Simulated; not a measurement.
# Li on the Al site in Al₂O₃: how the atoms around it move

Li on the Al site in Al₂O₃, a crystal with space group R3̄c: charge state +1, in a supercell of 80 atoms whose total spin moment was set to 1 μB. The atoms were relaxed with PBEsol.

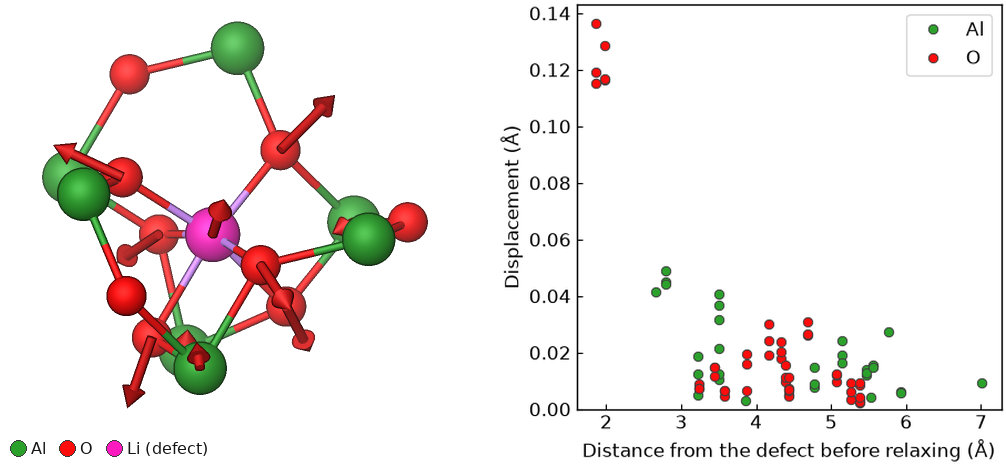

Left: the surroundings of the defect before relaxing, with arrows 11 times as long as the displacements. Right: how far each other atom moves.

The nearest neighbours of the Li atom are six O. Their distance from it grows from 1.92 to 2.05 Å on average. The largest displacement of another atom is 0.14 Å; beyond 4.8 Å, half the shortest distance between a defect and its periodic image, no atom moves by more than 0.03 Å.

Run time: 5.5 min on 4 threads of Arm Neoverse V1, shared host (relaxation of atoms, PBEsol, spin-polarised, LiAl31O48, 80 atoms, charge +1, k-mesh 1×1×1, cutoff 420 eV).
